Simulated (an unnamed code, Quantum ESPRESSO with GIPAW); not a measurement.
**Solid-state NMR of NaOH by GIPAW**

The task is to compute the NMR parameters of NaOH site by site.

Main program and level: Quantum ESPRESSO with GIPAW 8.0dev (patched build); DFT, PBEsol, plane-wave PAW (pslibrary 1.0.0 recipes), scalar-relativistic, GIPAW; a patched development version of the program.

## Step 1: The starting structure

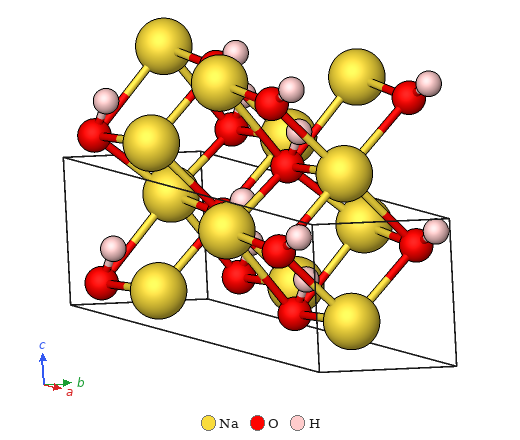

Start, viewed slightly off an axis; sodium yellow, oxygen red, hydrogen pink. 1×1×2 cells are drawn. This picture shows the conventional cell, with its axes. Some periodic images of atoms are drawn too.

The cell is a computed entry of the Materials Project; it need not be the form that is stable at ambient conditions.

This structure had its atoms relaxed beforehand (DFT, PBEsol, plane-wave PAW, default files (PAW set soft_2), scalar-relativistic, the unnamed code), starting from the database entry, since shieldings follow bond lengths closely.

## Step 2: Self-consistent run

First the ground state. The response equations take the occupied wavefunctions as exact, so conv_thr is set much tighter than for an energy. No empty states are asked for: the response is solved without them. The mesh has a spacing of 0.39 Å⁻¹ at most. The PAW files were made with ld1.x from the pslibrary 1.0.0 recipes, with GIPAW reconstruction switched on.

Input file scf.in:

```
&control
  calculation = 'scf'
  prefix = 'x'
  outdir = './tmp/'
  pseudo_dir = './'
/
&system
  ibrav = 0
  nat = 6
  ntyp = 3
  ecutwfc = 75
  ecutrho = 450
  nbnd = 16
/
&electrons
  conv_thr = 1.0d-10
  mixing_beta = 0.7
  electron_maxstep = 100
/
ATOMIC_SPECIES
  Na 22.990 Na.pbesol-spn-kjpaw_psl.1.0.0-gipaw.UPF
  O 15.999 O.pbesol-n-kjpaw_psl.1.0.0-gipaw.UPF
  H 1.008 H.pbesol-kjpaw_psl.1.0.0-gipaw.UPF
CELL_PARAMETERS angstrom
  5.69503700 -1.79227700 0.00000000
  5.69503700 1.79227700 0.00000000
  -0.55716500 0.00000000 3.30541100
ATOMIC_POSITIONS crystal
  Na 0.65149989 0.65149989 0.80066398
  Na 0.36121405 0.36121405 0.26107806
  O 0.85941470 0.85941470 0.75481324
  O 0.13124063 0.13124063 0.20813873
  H 0.94285636 0.94285636 0.88772306
  H 0.18526937 0.18526937 0.46513593
K_POINTS automatic
  5 5 5 0 0 0
```

Started as:

```
> mpirun -np 4 pw.x -nk 4 -in scf.in > scf.out
```

What it wrote:

```text
using ibrav=0 with symmetry is DISCOURAGED, use correct ibrav instead

     bravais-lattice index     =            0
     lattice parameter (alat)  =      11.2824  a.u.
     unit-cell volume          =     455.3588 (a.u.)^3
     number of atoms/cell      =            6
     number of atomic types    =            3
     number of electrons       =        32.00
     number of Kohn-Sham states=           16
     kinetic-energy cutoff     =      75.0000  Ry
     charge density cutoff     =     450.0000  Ry
     scf convergence threshold =      1.0E-10
     mixing beta               =       0.7000
     number of iterations used =            8  plain     mixing
     Exchange-correlation= SLA-PW-PSX-PSC
                           (   1   4  10   8   0   0   0)
[...]
Na                9.00    22.99000     Na( 1.00)
     O                 6.00    15.99900     O ( 1.00)
     H                 1.00     1.00800     H ( 1.00)

      2 Sym. Ops. (no inversion) found
[...]
number of k points=    39
[...]
Dense  grid:    73441 G-vectors     FFT dimensions: (  80,  80,  45)

     Smooth grid:    39993 G-vectors     FFT dimensions: (  64,  64,  36)

     Initial potential from superposition of free atoms

     starting charge      31.9871, renormalised to      32.0000
     Starting wfcs are   20 randomized atomic wfcs

     Self-consistent Calculation

     iteration #  1     ecut=    75.00 Ry     beta= 0.70
     Davidson diagonalization with overlap
     ethr =  1.00E-02,  avg # of iterations =  2.0

     total energy              =    -301.16089369 Ry
     estimated scf accuracy    <       1.16094001 Ry

     iteration #  2     ecut=    75.00 Ry     beta= 0.70
     Davidson diagonalization with overlap
     ethr =  3.63E-03,  avg # of iterations =  6.2

     total energy              =    -301.60965057 Ry
     estimated scf accuracy    <       1.30884937 Ry

     iteration #  3     ecut=    75.00 Ry     beta= 0.70
     Davidson diagonalization with overlap
     ethr =  3.63E-03,  avg # of iterations =  2.0

     total energy              =    -301.47842758 Ry
     estimated scf accuracy    <       0.32121235 Ry

[...]
total energy              =    -301.81305807 Ry
[...]
iteration # 25     ecut=    75.00 Ry     beta= 0.70
     Davidson diagonalization with overlap
     ethr =  3.59E-12,  avg # of iterations =  6.9

     total energy              =    -301.81305807 Ry
     estimated scf accuracy    <          2.1E-09 Ry

     iteration # 26     ecut=    75.00 Ry     beta= 0.70
     Davidson diagonalization with overlap
     ethr =  3.59E-12,  avg # of iterations =  4.3

     End of self-consistent calculation
     [one-electron energies left out]

!    total energy              =    -301.81305807 Ry
     total all-electron energy =      -950.803814 Ry
     estimated scf accuracy    <          8.1E-11 Ry

     The total energy is the sum of the following terms:
     one-electron contribution =    -179.56107880 Ry
     hartree contribution      =     102.90964243 Ry
     xc contribution           =     -45.08240687 Ry
     ewald contribution        =    -133.22794553 Ry
     one-center paw contrib.   =     -46.85126930 Ry

     convergence has been achieved in  26 iterations
[...]
JOB DONE.
```

Elapsed: 48 s, on 4 MPI ranks of Arm Neoverse V2, shared host; peak memory 0.54 GiB; 3.2 min of CPU time.

It converged in 26 cycles to an estimated accuracy of 8e-11 Ry, on 39 irreducible k-points.

## Step 3: Magnetic response

A uniform field breaks periodicity, so gipaw.x applies it as a wave of small q and takes the limit. It solves for the first-order states, builds the induced current and gets the field at each nucleus by Biot–Savart; the PAW spheres add what the smooth waves miss near the nuclei. pawproj makes the reconstruction use the PAW data sets' own projectors.

Input file nmr.in:

```
&inputgipaw
  job = 'nmr'
  prefix = 'x'
  tmp_dir = './tmp/'
  restart_mode = 'from_scratch'
  verbosity = 'low'
  q_gipaw = 0.01
  spline_ps = .true.
  conv_threshold = 1.0d-14
  use_nmr_macroscopic_shape = .false.
  pawproj(1) = .true.
  pawproj(2) = .true.
  pawproj(3) = .true.
/
```

Started as:

```
> mpirun -np 4 gipaw.x -in nmr.in > nmr.out
```

What it wrote:

```text
[banner, memory and clock lines left out]
[a note of our patched build left out]

     Parallelizing q-star over 1 images

     IMPORTANT: XC functional enforced from input :
     Exchange-correlation= PBESOL
                           (   1   4  10   8   0   0   0)
     Any further DFT definition will be discarded
     Please, verify this is what you really want

[...]
projs nearly linearly dependent: l=0  n1,n2= 1, 2  s=  0.99970544
[...]
alpha_pv=     98.5996 eV

     spline_ps is .false., expect some extrapolation errors

     q-space interpolation up to    90.00 Rydberg

     GIPAW job: nmr
     NMR macroscopic correction: no
[...]
Computing the magnetic susceptibility     isolve=0    ethr=  0.1000E-13
     Starting from scratch
     k-point #    1 of    39      pool #  1    cpu time:       0.5
[...]
End of magnetic susceptibility calculation

     f-sum rule (1st term):
           -25.6961          0.0000         -0.0285
            -0.0000        -25.6544          0.0000
            -0.0286         -0.0000        -25.6886

     f-sum rule (2nd term):
            -1.0852         -0.0000          0.0299
            -0.0000         -1.1348         -0.0000
             0.0303         -0.0000         -1.1010

     f-sum rule (should be   -26.7772):
           -26.7813          0.0000          0.0014
            -0.0000        -26.7892          0.0000
             0.0017         -0.0000        -26.7896

[... susceptibilities left out ...]
     Contributions to the NMR chemical shifts: -------------------------------

     Macroscopic shape contribution in ppm:                    0.00
             0.0000          0.0000          0.0000
             0.0000          0.0000          0.0000
             0.0000          0.0000          0.0000

     Core contribution in ppm:

     Atom  1  Na  pos: (  1.168184 -0.000000  0.443274)  core sigma:         376.66
     Atom  2  Na  pos: (  0.664744 -0.000000  0.144541)  core sigma:         376.66
     Atom  3  O   pos: (  1.569114  0.000000  0.417889)  core sigma:         270.50
     Atom  4  O   pos: (  0.230951 -0.000000  0.115232)  core sigma:         270.50
     Atom  5  H   pos: (  1.715897 -0.000000  0.491473)  core sigma:           0.00
     Atom  6  H   pos: (  0.310042  0.000000  0.257515)  core sigma:           0.00

     Bare contribution in ppm:

     Atom  1  Na  pos: (  1.168184 -0.000000  0.443274)  bare sigma:         124.24
[...]
Atom  2  Na  pos: (  0.664744 -0.000000  0.144541)  bare sigma:         124.45
[...]
Atom  3  O   pos: (  1.569114  0.000000  0.417889)  bare sigma:          75.79
[...]
Atom  4  O   pos: (  0.230951 -0.000000  0.115232)  bare sigma:          73.88
[...]
Atom  5  H   pos: (  1.715897 -0.000000  0.491473)  bare sigma:          22.73
[...]
Atom  6  H   pos: (  0.310042  0.000000  0.257515)  bare sigma:          25.16
[...]
Diamagnetic contribution in ppm:

     Atom  1  Na  pos: (  1.168184 -0.000000  0.443274)  dia sigma:         108.07
[...]
Atom  2  Na  pos: (  0.664744 -0.000000  0.144541)  dia sigma:         108.04
[...]
Atom  3  O   pos: (  1.569114  0.000000  0.417889)  dia sigma:          17.53
[...]
Atom  4  O   pos: (  0.230951 -0.000000  0.115232)  dia sigma:          17.45
[...]
Atom  5  H   pos: (  1.715897 -0.000000  0.491473)  dia sigma:           1.03
[...]
Atom  6  H   pos: (  0.310042  0.000000  0.257515)  dia sigma:           1.08
[...]
Paramagnetic contribution in ppm:

     Atom  1  Na  pos: (  1.168184 -0.000000  0.443274)  para sigma:         576.41
[...]
Atom  2  Na  pos: (  0.664744 -0.000000  0.144541)  para sigma:         575.24
[...]
Atom  3  O   pos: (  1.569114  0.000000  0.417889)  para sigma:         120.19
[...]
Atom  4  O   pos: (  0.230951 -0.000000  0.115232)  para sigma:         117.30
[...]
Atom  5  H   pos: (  1.715897 -0.000000  0.491473)  para sigma:           0.00
[...]
Atom  6  H   pos: (  0.310042  0.000000  0.257515)  para sigma:           0.00
[...]
Paramagnetic US occ-occ contribution in ppm:

     Atom  1  Na  pos: (  1.168184 -0.000000  0.443274)  para_oo sigma:          -2.19
[...]
Atom  2  Na  pos: (  0.664744 -0.000000  0.144541)  para_oo sigma:          -2.03
[...]
Atom  3  O   pos: (  1.569114  0.000000  0.417889)  para_oo sigma:          -0.71
[...]
Atom  4  O   pos: (  0.230951 -0.000000  0.115232)  para_oo sigma:          -0.70
[...]
Atom  5  H   pos: (  1.715897 -0.000000  0.491473)  para_oo sigma:           0.00
[...]
Atom  6  H   pos: (  0.310042  0.000000  0.257515)  para_oo sigma:           0.00
[...]
Paramagnetic US L_R Q_R contribution in ppm:

     Atom  1  Na  pos: (  1.168184 -0.000000  0.443274)  para_lq sigma:        -662.22
[...]
Atom  2  Na  pos: (  0.664744 -0.000000  0.144541)  para_lq sigma:        -662.59
[...]
Atom  3  O   pos: (  1.569114  0.000000  0.417889)  para_lq sigma:        -216.99
[...]
Atom  4  O   pos: (  0.230951 -0.000000  0.115232)  para_lq sigma:        -218.17
[...]
Atom  5  H   pos: (  1.715897 -0.000000  0.491473)  para_lq sigma:           0.00
[...]
Atom  6  H   pos: (  0.310042  0.000000  0.257515)  para_lq sigma:           0.00
[...]
Total NMR chemical shifts in ppm: ---------------------------------------
     (adopting the Simpson convention for anisotropy and asymmetry)-----------

     Atom  1  Na  pos: (  1.168184 -0.000000  0.443274)  Total sigma:         520.97
           505.3405         -0.0000         -8.0891
            -0.0000        537.2722          0.0000
            -8.0396         -0.0000        520.2937

     Na      1    anisotropy:    -28.72    eta:    0.7028
[...]
Atom  2  Na  pos: (  0.664744 -0.000000  0.144541)  Total sigma:         519.78
           504.5981         -0.0000         -4.6334
             0.0000        528.7658          0.0000
            -5.3633         -0.0000        525.9718

     Na      2    anisotropy:    -24.44    eta:    0.1033
[...]
Atom  3  O   pos: (  1.569114  0.000000  0.417889)  Total sigma:         266.30
           272.9395          0.0000          3.7267
             0.0000        258.9399          0.0000
            13.3003         -0.0000        267.0354

     O       3    anisotropy:     19.04    eta:    0.1605
[...]
Atom  4  O   pos: (  0.230951 -0.000000  0.115232)  Total sigma:         260.27
           258.3464          0.0000         15.8970
            -0.0000        241.4282          0.0000
            16.7438         -0.0000        281.0288

     O       4    anisotropy:     43.94    eta:    0.2862
[...]
Atom  5  H   pos: (  1.715897 -0.000000  0.491473)  Total sigma:          23.76
            33.3651          0.0000          8.3292
            -0.0000         16.8583         -0.0000
             8.1983         -0.0000         21.0482

     H       5    anisotropy:     20.63    eta:    0.0031
[...]
Atom  6  H   pos: (  0.310042  0.000000  0.257515)  Total sigma:          26.23
            24.1975          0.0000          5.5318
             0.0000         21.6632         -0.0000
             5.6357          0.0000         32.8329

     H       6    anisotropy:     14.01    eta:    0.0221
[...]
```

It took 9.1 min on 4 MPI ranks; peak memory 0.41 GiB.

The f-sum rule is met to 0.012 of 26.8 (0.05 %). Converged shieldings require that this miss be small, but a small miss does not prove them.

From the symmetric part of each tensor, with principal values σ11 ≤ σ22 ≤ σ33: σ_iso is their mean, the span is σ33 − σ11 and the skew 3(σ_iso − σ22)/span. (gipaw.x prints an anisotropy in another convention.)

| site | atom no. | atoms in cell | σ_iso (ppm) | span (ppm) | skew |
| --- | --- | --- | --- | --- | --- |
| Na(1) | 1 | 1 | 521.0 | 35.5 | -0.24 |
| Na(2) | 2 | 1 | 519.8 | 25.3 | -0.87 |
| O(1) | 3 | 1 | 266.3 | 20.1 | 0.80 |
| O(2) | 4 | 1 | 260.3 | 48.1 | 0.65 |
| H(1) | 5 | 1 | 23.76 | 20.65 | 1.00 |
| H(2) | 6 | 1 | 26.23 | 14.12 | 0.97 |

The macroscopic shape term is switched off. For a spherical sample the valence susceptibility of this run would add about 7 ppm to every site, a rough estimate, since the susceptibility converges slowly and lacks part of the PAW terms. Differences within the crystal don't depend on it, but shieldings of different compounds can't be compared to better than a few ppm without it.

In this run the largest span is that of O(2) (site symmetry m), with principal values 241.4, 249.8 and 289.6 ppm. On O(2) the most shielded direction lies along its short bond to H: a field along the bond can't mix the bonding orbital with those across it, so the paramagnetic term is smallest there.

[end of part 1 of 2]

[Banner, clock, file and message-heading lines were taken out of the pw.x and gipaw.x logs.]

[Logs are printed without paths, hosts, clocks, repeated set-up lines and the standing remarks that a program may print on its own settings, such as how far it seeks lower states.]

[Hosts, paths, dates, database ids (printed as entryN), source tags and the programs' standing remarks are cut or masked in the printed files.]

[Where no reference line passes its bar on scatter, no shift is given, so a measured shift of this compound may stand uncompared.]
